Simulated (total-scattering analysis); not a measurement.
# Which pairs make the peaks of G(r)? The case of a liquid mixture of dimethyl sulfoxide and H₂O

712 atoms of a liquid mixture of dimethyl sulfoxide and H₂O at 300 K were simulated by classical molecular dynamics, MMFF94 bonds, angles, torsions, charges and radii (Halgren, J. Comput. Chem. 17, 490 (1996)) in harmonic and 12-6 forms; SPC/E water (Berendsen, Grigera and Straatsma, J. Phys. Chem. 91, 6269 (1987)). The density is 1.09 g/cm³, the mean pressure 0.1 GPa at fixed volume. All curves are averages over 8.0 ps.

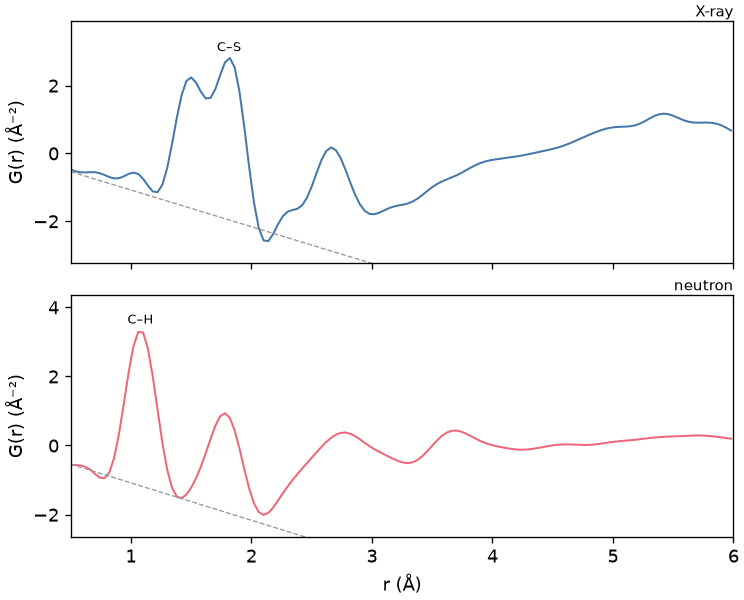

In the X-ray curve the peak at 1.81 Å comes mainly from C–S pairs. In the neutron curve the peak at 1.08 Å comes mainly from C–H pairs. X-rays bring out C–S (18 % of their weight at Q = 0, 2 % for neutrons), neutrons H–H (42 % against 2 %). Hydrogen is taken as deuterium. The dashed line is −4πρ₀r, with 0.0861 atoms per Å³; G(r) runs along it at small r, where there are no pairs. The curves include the broadening of a measurement up to Q = 20 Å⁻¹ with a Lorch window.

The run (LAMMPS, dynamics of 48300 steps in all, H54C16S8O11, 712 atoms) took 2.1 min on 1 thread of Arm Neoverse V1, shared host.

[The MMFF94 radii named for the starting cell were scaled by 0.96; in molecules described by MMFF94, hydrogen bound to N, O or S took a small fixed 12-6 site in their place.]
